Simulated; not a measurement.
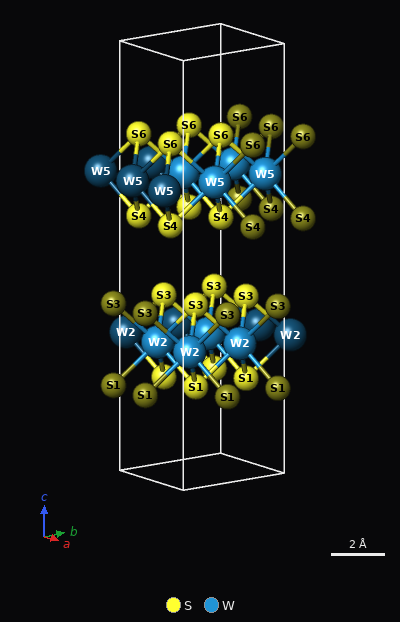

**Figure 1.** The structure as given in the input (ball-and-stick view of the 2 × 2 repeat of the cell, with the vacuum cut short, seen slightly off an axis; neighbours outside the cell are drawn fainter; atoms are numbered from 1 in the order of the input). An atom can appear more than once, as a periodic image. Near neighbours in the periodic cell (some may lie outside the picture): S has 3 W at 2.41 Å; W has 6 S at 2.41 Å.

# Geometry relaxation, with input and output: WS2 (part 1 of 2)

WS2 (slab, 6 atoms in the cell), computed with DFT PBE+D3(BJ), scalar-relativistic, plane waves, PAW, no spin polarisation.

The structure derives from an entry of the Crystallography Open Database. The input holds or restrains some coordinates. Forces given for the steps count only the free coordinates. Figures and captions count atoms from 1; the log counts them from 0 in places.

The input
```yaml
crystal:
  lattice:
    - [3.1597787811, 0.0, 0.0]
    - [-1.5798893906, 2.7364486948, 0.0]
    - [0.0, 0.0, 23.8035455337]
  atoms:
    - { symbol: S, position: [0.3333333333, 0.6666666667, 0.1890474675] }
    - { symbol: W, position: [0.6666666667, 0.3333333333, 0.2552481903] }
    - { symbol: S, position: [0.3333333333, 0.6666666667, 0.3213420961] }
    - { symbol: S, position: [0.3333333333, 1.1666666667, 0.4562684861] }
    - { symbol: W, position: [0.6666666667, 0.8333333333, 0.5223617023] }
    - { symbol: S, position: [0.3333333333, 1.1666666667, 0.5885631278] }
basis:
  ecutwfc: 420
kpoints:
  mp_grid: { grid: [9, 9, 1] }
hamiltonian:
  xc: pbe
  dispersion: d3bj
scf:
  occupations: { method: gaussian, width: 0.05 }
output:
  forces: true
  eigenvalues: true
relax:
  adjacent_minimum: "off"
  f_tol: 0.003
  max_steps: 20
  constraints: [{ site: 0 }, { sites: [1, 2, 3, 4, 5], fix: xy }]
efield:
  axis: 3
  dipole_correction: true
  ramp_width: 0.04
```

Hardware: 1 thread of Arm Neoverse V1, 24 GiB of memory available, shared host.

Launched with:
```bash
dft run input.yaml --threads 1 --pin off --max-ram 3072MiB --backend cpu --events-out ev --progress --plain --runs-dir out
```

Log
```
Engine: dft, aarch64-unknown-linux-gnu
Pseudopotentials: kind: paw
Pseudopotential: S, paw, valence charge 6, recommended cutoff 420 eV (normal), S.paw
Pseudopotential: W, paw, valence charge 14, recommended cutoff 420 eV (normal), W.paw
Functional definition: PBE
  parameter kappa = 0.804
  parameter beta = 0.06672455060314922
  exchange = pbe_x(kappa = kappa, mu = beta*pi^2/3)
  correlation = pbe_c(beta = beta)
Crystal: 6 atoms, lattice volume = 205.819 Å³
Basis set: ecut = 420 eV, 3979 PW (Γ), exchange–correlation on 48×48×320 points (8 copies of the dense FFT grid, shifted against one another)
Bands: 32, of which v1, the nominal top of the filled ones, is band 26 counted from 1 (25 counted from 0)
Symmetry: 2 space group operations
k-points: 25 of 81 (time reversal used)
Non-local potential: S, projectors of the file, l = 0: 2, l = 1: 2, l = 2: 2
Non-local potential: W, projectors of the file, l = 0: 3, l = 1: 2, l = 2: 2, l = 3: 1
PAW form: soft (Blöchl's): semilocal exchange-correlation on the pseudo side does not see the compensation charge
PAW one-centre angular grid: S, 110 points (default); XC on 64 Gauss nodes
PAW one-centre angular grid: W, 590 points (default); XC on 64 Gauss nodes
Initial density: superposition of atomic densities (neutral atoms: chi_scale 0, normalization atom), corrected by the library's trained network
Initial wavefunctions: pseudopotential atomic-orbital guess
Functional: x = pbe(κ = 0.804, μ = 0.2195149727645171), c = pbe(β = 0.06672455060314922)
SCF iter   1: F=—  HF=-24384.972169 eV  |F-HF|=—  |Δ(HF+E_count)|=         —  Δρ=4.14e-3  dr2=5.58e-2  ethr=1.77e-3  p=-0.000 e·Å  D=-3.55e-5 V/Å  ΔV_dip=0.00 eV  dr2_dipole=1.62e-11  V_vac-E_F(+/−)=4.78/4.78 eV  ⟨swp⟩=8.1  Hψ=4210  notcnv=0
efield: sawtooth ramp at fractional position 0.8688 (placed from the atoms, in the widest stretch of the axis that holds none; the zero of the levels goes with the place), width 0.0400; the density the first Hamiltonian is built on has a dipole p = -0.000 e·Å; the dipole correction subtracts the counter field D = -3.55e-5 V/Å, which shifts the + side's vacuum level by +0.00 eV against the − side's; the planar-averaged density in the ramp window peaks in size at 6.0e-5 e/Å³
preconditioner: auto → none  [insulator: Δε(μ)=1.573 eV  Ē_g=8.376 eV  σ=0.050 eV  W_gap=1.00  n_scr=16 (ndim 8)  ℏωp=15.5 eV  f_vac=0.465  D(μ)=0.00/eV (n_scr^D=0)  ε∞_Penn≈4.4]
SCF iter   2: F=—  HF=-24385.023237 eV  |F-HF|=—  |Δ(HF+E_count)|=   5.11e-2  Δρ=5.33e-3  dr2=4.55e-1  ethr=1.07e-4  p=-0.000 e·Å  D=-3.28e-5 V/Å  ΔV_dip=0.00 eV  dr2_dipole=1.49e-8  V_vac-E_F(+/−)=4.82/4.81 eV  ⟨swp⟩=4.3  Hψ=2143  notcnv=0  defer=41
SCF iter   3: F=—  HF=-24384.981120 eV  |F-HF|=—  |Δ(HF+E_count)|=   4.21e-2  Δρ=2.23e-3  dr2=6.37e-2  ethr=1.07e-4  p=-0.000 e·Å  D=-5.47e-5 V/Å  ΔV_dip=0.00 eV  dr2_dipole=2.09e-8  V_vac-E_F(+/−)=4.50/4.50 eV  ⟨swp⟩=4.2  Hψ=1805  notcnv=0  defer=40
SCF iter   4: F=—  HF=-24384.976083 eV  |F-HF|=—  |Δ(HF+E_count)|=   5.04e-3  Δρ=1.50e-3  dr2=3.86e-3  ethr=1.07e-4  p=-0.000 e·Å  D=-2.71e-5 V/Å  ΔV_dip=0.00 eV  dr2_dipole=3.99e-9  V_vac-E_F(+/−)=4.68/4.68 eV  ⟨swp⟩=2.2  Hψ=1113  notcnv=0  defer=40
SCF iter   5: F=—  HF=-24384.978446 eV  |F-HF|=—  |Δ(HF+E_count)|=   2.36e-3  Δρ=4.61e-4  dr2=1.24e-4  ethr=7.42e-6  p=0.000 e·Å  D=3.03e-5 V/Å  ΔV_dip=-0.00 eV  dr2_dipole=1.99e-8  V_vac-E_F(+/−)=4.61/4.61 eV  ⟨swp⟩=2.0  Hψ=1062  notcnv=0  defer=40
SCF iter   6: F=—  HF=-24384.978650 eV  |F-HF|=—  |Δ(HF+E_count)|=   2.04e-4  Δρ=1.19e-4  dr2=1.64e-5  ethr=2.39e-7  p=-0.000 e·Å  D=-6.91e-5 V/Å  ΔV_dip=0.00 eV  dr2_dipole=2.80e-7  V_vac-E_F(+/−)=4.59/4.59 eV  ⟨swp⟩=2.5  Hψ=1455  notcnv=0  defer=40
SCF iter   7: F=—  HF=-24384.978677 eV  |F-HF|=—  |Δ(HF+E_count)|=   2.68e-5  Δρ=4.15e-5  dr2=2.94e-5  ethr=3.16e-8  p=0.001 e·Å  D=5.12e-4 V/Å  ΔV_dip=-0.01 eV  dr2_dipole=1.73e-5  V_vac-E_F(+/−)=4.58/4.60 eV  ⟨swp⟩=2.3  Hψ=1317  notcnv=0  defer=40  recentre
SCF iter   8: F=—  HF=-24384.978673 eV  |F-HF|=—  |Δ(HF+E_count)|=   3.97e-6  Δρ=1.66e-5  dr2=9.95e-7  ethr=3.16e-8  p=-0.000 e·Å  D=-4.93e-5 V/Å  ΔV_dip=0.00 eV  dr2_dipole=1.73e-7  V_vac-E_F(+/−)=4.59/4.59 eV  ⟨swp⟩=2.0  Hψ=1049  notcnv=0  defer=40
SCF iter   9: F=—  HF=-24384.978673 eV  |F-HF|=—  |Δ(HF+E_count)|=   1.67e-7  Δρ=6.32e-6  dr2=2.60e-7  ethr=4.33e-10  p=0.000 e·Å  D=3.85e-6 V/Å  ΔV_dip=-0.00 eV  dr2_dipole=8.81e-10  V_vac-E_F(+/−)=4.59/4.59 eV  ⟨swp⟩=12.8  Hψ=4505  notcnv=0
SCF iter  10: F=-24384.978673 eV  HF=-24384.978673 eV  |F-HF|=2.87e-8  |Δ(HF+E_count)|=   4.50e-8  Δρ=1.89e-6  dr2=9.42e-9  ethr=4.33e-10  p=-0.000 e·Å  D=-8.61e-11 V/Å  ΔV_dip=0.00 eV  dr2_dipole=3.31e-12  V_vac-E_F(+/−)=4.59/4.59 eV  ⟨swp⟩=4.9  Hψ=2700  notcnv=0
SCF 1 converged in 10 iterations: F = -24384.978673 eV  dr2 = 9.42e-9
  greatest PAW one-centre occupation: 1.000 electrons in one spin orbital (limit 2), on the W atom at site 1 (counted from 0), in its partial waves of l = 0
relax step   1: F+E_penalty+E_count = -24384.97867325 eV  Δ(F+E_penalty+E_count) = +0.000e0 eV  max|allowed force component| = 5.757e-2 eV/Å  Δτ_max = 0.0000 Å  (10 SCF iters, dr2 threshold 2.25e-7 eV, accepted)
Initial density: handed on by an earlier stage of this run
Initial wavefunctions: those handed on with the density
iter 1 solved again at ethr=3.33e-4 eV; its pass at ethr=3.10e-3 eV (dr2=1.73e-1 eV) is discarded
SCF iter   1: F=—  HF=-24385.005421 eV  |F-HF|=—  |Δ(HF+E_count)|=         —  Δρ=1.08e-2  dr2=1.77e-1  ethr=3.33e-4  p=0.000 e·Å  D=1.62e-6 V/Å  ΔV_dip=-0.00 eV  dr2_dipole=9.36e-3  V_vac-E_F(+/−)=4.55/4.55 eV  ⟨swp⟩=1.8  Hψ=3955  notcnv=0  defer=31
efield: sawtooth ramp at fractional position 0.8688 (handed on by an earlier solve), width 0.0400; the density the first Hamiltonian is built on has a dipole p = 0.000 e·Å; the dipole correction subtracts the counter field D = 1.62e-6 V/Å, which shifts the + side's vacuum level by -0.00 eV against the − side's; the planar-averaged density in the ramp window peaks in size at 5.7e-7 e/Å³
preconditioner: auto → none  [insulator: Δε(μ)=1.501 eV  Ē_g=8.409 eV  σ=0.050 eV  W_gap=1.00  n_scr=16 (ndim 8)  ℏωp=15.5 eV  f_vac=0.473  D(μ)=0.00/eV (n_scr^D=0)  ε∞_Penn≈4.4]
SCF iter   2: F=—  HF=-24385.114792 eV  |F-HF|=—  |Δ(HF+E_count)|=   1.09e-1  Δρ=7.03e-3  dr2=1.14e0  ethr=3.33e-4  p=0.073 e·Å  D=6.42e-2 V/Å  ΔV_dip=-1.53 eV  dr2_dipole=2.63e-1  V_vac-E_F(+/−)=3.47/4.99 eV  ⟨swp⟩=4.4  Hψ=2433  notcnv=0  defer=38  recentre
SCF iter   3: F=—  HF=-24385.002938 eV  |F-HF|=—  |Δ(HF+E_count)|=   1.12e-1  Δρ=8.28e-3  dr2=1.74e-1  ethr=3.33e-4  p=-0.014 e·Å  D=-1.25e-2 V/Å  ΔV_dip=0.30 eV  dr2_dipole=2.55e-2  V_vac-E_F(+/−)=4.78/4.49 eV  ⟨swp⟩=4.4  Hψ=2246  notcnv=0  defer=38
SCF iter   4: F=—  HF=-24384.985926 eV  |F-HF|=—  |Δ(HF+E_count)|=   1.70e-2  Δρ=4.78e-3  dr2=2.13e-2  ethr=3.33e-4  p=0.007 e·Å  D=6.21e-3 V/Å  ΔV_dip=-0.15 eV  dr2_dipole=3.69e-4  V_vac-E_F(+/−)=4.45/4.60 eV  ⟨swp⟩=3.2  Hψ=1436  notcnv=0  defer=37
SCF iter   5: F=—  HF=-24384.985314 eV  |F-HF|=—  |Δ(HF+E_count)|=   6.13e-4  Δρ=1.15e-3  dr2=2.59e-3  ethr=4.09e-5  p=-0.004 e·Å  D=-3.80e-3 V/Å  ΔV_dip=0.09 eV  dr2_dipole=5.10e-4  V_vac-E_F(+/−)=4.58/4.49 eV  ⟨swp⟩=2.8  Hψ=1585  notcnv=0  defer=36
SCF iter   6: F=—  HF=-24384.984948 eV  |F-HF|=—  |Δ(HF+E_count)|=   3.65e-4  Δρ=5.99e-4  dr2=5.64e-4  ethr=4.98e-6  p=0.001 e·Å  D=8.21e-4 V/Å  ΔV_dip=-0.02 eV  dr2_dipole=7.44e-5  V_vac-E_F(+/−)=4.55/4.57 eV  ⟨swp⟩=2.5  Hψ=1325  notcnv=0  defer=36
SCF iter   7: F=—  HF=-24384.984912 eV  |F-HF|=—  |Δ(HF+E_count)|=   3.67e-5  Δρ=2.22e-4  dr2=6.44e-5  ethr=1.08e-6  p=0.000 e·Å  D=2.86e-4 V/Å  ΔV_dip=-0.01 eV  dr2_dipole=1.72e-6  V_vac-E_F(+/−)=4.55/4.55 eV  ⟨swp⟩=2.3  Hψ=1323  notcnv=0  defer=36
SCF iter   8: F=—  HF=-24384.984803 eV  |F-HF|=—  |Δ(HF+E_count)|=   1.09e-4  Δρ=1.10e-4  dr2=1.49e-5  ethr=1.24e-7  p=0.000 e·Å  D=3.68e-5 V/Å  ΔV_dip=-0.00 eV  dr2_dipole=1.74e-8  V_vac-E_F(+/−)=4.55/4.55 eV  ⟨swp⟩=2.2  Hψ=1175  notcnv=0  defer=36
SCF iter   9: F=—  HF=-24384.984802 eV  |F-HF|=—  |Δ(HF+E_count)|=   8.36e-7  Δρ=3.55e-5  dr2=4.23e-6  ethr=2.86e-8  p=0.000 e·Å  D=1.47e-5 V/Å  ΔV_dip=-0.00 eV  dr2_dipole=6.63e-10  V_vac-E_F(+/−)=4.55/4.55 eV  ⟨swp⟩=2.1  Hψ=1190  notcnv=0  defer=36
SCF iter  10: F=—  HF=-24384.984801 eV  |F-HF|=—  |Δ(HF+E_count)|=   3.31e-7  Δρ=1.87e-5  dr2=1.15e-6  ethr=8.14e-9  p=-0.000 e·Å  D=-9.55e-6 V/Å  ΔV_dip=0.00 eV  dr2_dipole=2.71e-10  V_vac-E_F(+/−)=4.55/4.55 eV  ⟨swp⟩=2.1  Hψ=1135  notcnv=0  defer=36
SCF iter  11: F=-24384.984801 eV  HF=-24384.984801 eV  |F-HF|=1.39e-7  |Δ(HF+E_count)|=   8.79e-8  Δρ=8.73e-6  dr2=1.99e-7  ethr=3.98e-10  p=-0.000 e·Å  D=-3.26e-5 V/Å  ΔV_dip=0.00 eV  dr2_dipole=7.46e-9  V_vac-E_F(+/−)=4.55/4.55 eV  ⟨swp⟩=12.2  Hψ=4359  notcnv=0
SCF 2 converged in 11 iterations: F = -24384.984801 eV  dr2 = 1.99e-7
relax step   2: F+E_penalty+E_count = -24384.98480117 eV  Δ(F+E_penalty+E_count) = -6.128e-3 eV  max|allowed force component| = 1.059e-1 eV/Å  Δτ_max = 0.1950 Å  (11 SCF iters, dr2 threshold 2.07e-7 eV, accepted)
SCF iter   1: F=—  HF=-24384.985857 eV  |F-HF|=—  |Δ(HF+E_count)|=         —  Δρ=1.21e-3  dr2=2.24e-3  ethr=4.11e-5  p=-0.000 e·Å  D=-3.30e-5 V/Å  ΔV_dip=0.00 eV  dr2_dipole=7.80e-5  V_vac-E_F(+/−)=4.55/4.55 eV  ⟨swp⟩=3.4  Hψ=2089  notcnv=0  defer=40
efield: sawtooth ramp at fractional position 0.8688 (handed on by an earlier solve), width 0.0400; the density the first Hamiltonian is built on has a dipole p = -0.000 e·Å; the dipole correction subtracts the counter field D = -3.30e-5 V/Å, which shifts the + side's vacuum level by +0.00 eV against the − side's; the planar-averaged density in the ramp window peaks in size at 1.2e-6 e/Å³
preconditioner: auto → none  [insulator: Δε(μ)=1.513 eV  Ē_g=8.411 eV  σ=0.050 eV  W_gap=1.00  n_scr=16 (ndim 8)  ℏωp=15.5 eV  f_vac=0.471  D(μ)=0.00/eV (n_scr^D=0)  ε∞_Penn≈4.4]
SCF iter   2: F=—  HF=-24384.987072 eV  |F-HF|=—  |Δ(HF+E_count)|=   1.22e-3  Δρ=7.74e-4  dr2=1.42e-2  ethr=4.30e-6  p=-0.007 e·Å  D=-5.89e-3 V/Å  ΔV_dip=0.14 eV  dr2_dipole=2.03e-3  V_vac-E_F(+/−)=4.67/4.53 eV  ⟨swp⟩=2.2  Hψ=1356  notcnv=0  defer=38  recentre
SCF iter   3: F=—  HF=-24384.985798 eV  |F-HF|=—  |Δ(HF+E_count)|=   1.27e-3  Δρ=9.28e-4  dr2=2.36e-3  ethr=4.30e-6  p=0.001 e·Å  D=1.11e-3 V/Å  ΔV_dip=-0.03 eV  dr2_dipole=2.29e-4  V_vac-E_F(+/−)=4.52/4.55 eV  ⟨swp⟩=2.2  Hψ=1222  notcnv=0  defer=38
SCF iter   4: F=—  HF=-24384.985579 eV  |F-HF|=—  |Δ(HF+E_count)|=   2.19e-4  Δρ=5.33e-4  dr2=2.66e-4  ethr=4.30e-6  p=-0.001 e·Å  D=-6.96e-4 V/Å  ΔV_dip=0.02 eV  dr2_dipole=6.47e-6  V_vac-E_F(+/−)=4.56/4.54 eV  ⟨swp⟩=2.0  Hψ=919  notcnv=0  defer=38
SCF iter   5: F=—  HF=-24384.985485 eV  |F-HF|=—  |Δ(HF+E_count)|=   9.37e-5  Δρ=1.24e-4  dr2=3.06e-5  ethr=5.11e-7  p=0.000 e·Å  D=3.84e-4 V/Å  ΔV_dip=-0.01 eV  dr2_dipole=7.07e-6  V_vac-E_F(+/−)=4.54/4.55 eV  ⟨swp⟩=2.0  Hψ=1381  notcnv=0  defer=38
SCF iter   6: F=—  HF=-24384.985482 eV  |F-HF|=—  |Δ(HF+E_count)|=   3.49e-6  Δρ=9.15e-5  dr2=1.37e-5  ethr=5.89e-8  p=-0.000 e·Å  D=-9.24e-5 V/Å  ΔV_dip=0.00 eV  dr2_dipole=1.32e-6  V_vac-E_F(+/−)=4.55/4.55 eV  ⟨swp⟩=2.2  Hψ=1048  notcnv=0  defer=38
SCF iter   7: F=—  HF=-24384.985480 eV  |F-HF|=—  |Δ(HF+E_count)|=   1.60e-6  Δρ=3.73e-5  dr2=1.56e-6  ethr=2.63e-8  p=-0.000 e·Å  D=-7.39e-5 V/Å  ΔV_dip=0.00 eV  dr2_dipole=9.39e-8  V_vac-E_F(+/−)=4.55/4.55 eV  ⟨swp⟩=2.3  Hψ=1364  notcnv=0  defer=38
iter 8 did not close the SCF: its close was put off until two iterations running show no level that it waits for move by more than its bar (scf_convergence_deferred on its scf_iter line)
SCF iter   8: F=-24384.985480 eV  HF=-24384.985480 eV  |F-HF|=1.12e-7  |Δ(HF+E_count)|=   3.60e-8  Δρ=1.37e-5  dr2=2.63e-7  ethr=1.35e-9  p=-0.000 e·Å  D=-4.83e-5 V/Å  ΔV_dip=0.00 eV  dr2_dipole=2.07e-8  V_vac-E_F(+/−)=4.55/4.55 eV  ⟨swp⟩=11.8  Hψ=3970  notcnv=0
iter 9 did not close the SCF: its close was put off until two iterations running show no level that it waits for move by more than its bar (scf_convergence_deferred on its scf_iter line)
SCF iter   9: F=-24384.985480 eV  HF=-24384.985480 eV  |F-HF|=3.04e-8  |Δ(HF+E_count)|=   1.19e-9  Δρ=6.98e-6  dr2=7.12e-8  ethr=5.06e-10  p=-0.000 e·Å  D=-2.23e-5 V/Å  ΔV_dip=0.00 eV  dr2_dipole=1.60e-9  V_vac-E_F(+/−)=4.55/4.55 eV  ⟨swp⟩=3.1  Hψ=2850  notcnv=0
SCF iter  10: F=-24384.985480 eV  HF=-24384.985480 eV  |F-HF|=1.55e-8  |Δ(HF+E_count)|=   3.71e-9  Δρ=2.78e-6  dr2=2.18e-8  ethr=1.37e-10  p=-0.000 e·Å  D=-1.00e-5 V/Å  ΔV_dip=0.00 eV  dr2_dipole=1.91e-10  V_vac-E_F(+/−)=4.55/4.55 eV  ⟨swp⟩=2.4  Hψ=2545  notcnv=0
SCF 3 converged in 10 iterations: F = -24384.985480 eV  dr2 = 2.18e-8
relax step   3: F+E_penalty+E_count = -24384.98548039 eV  Δ(F+E_penalty+E_count) = -6.792e-4 eV  max|allowed force component| = 1.354e-2 eV/Å  Δτ_max = 0.0226 Å  (10 SCF iters, dr2 threshold 7.00e-7 eV, accepted)
```

Time and hardware: the PBE+D3(BJ) relaxation behind this (6 atoms in its input) needed 84 s of wall time on one thread of Arm Neoverse V1. The machine was shared, and the program was a development build.
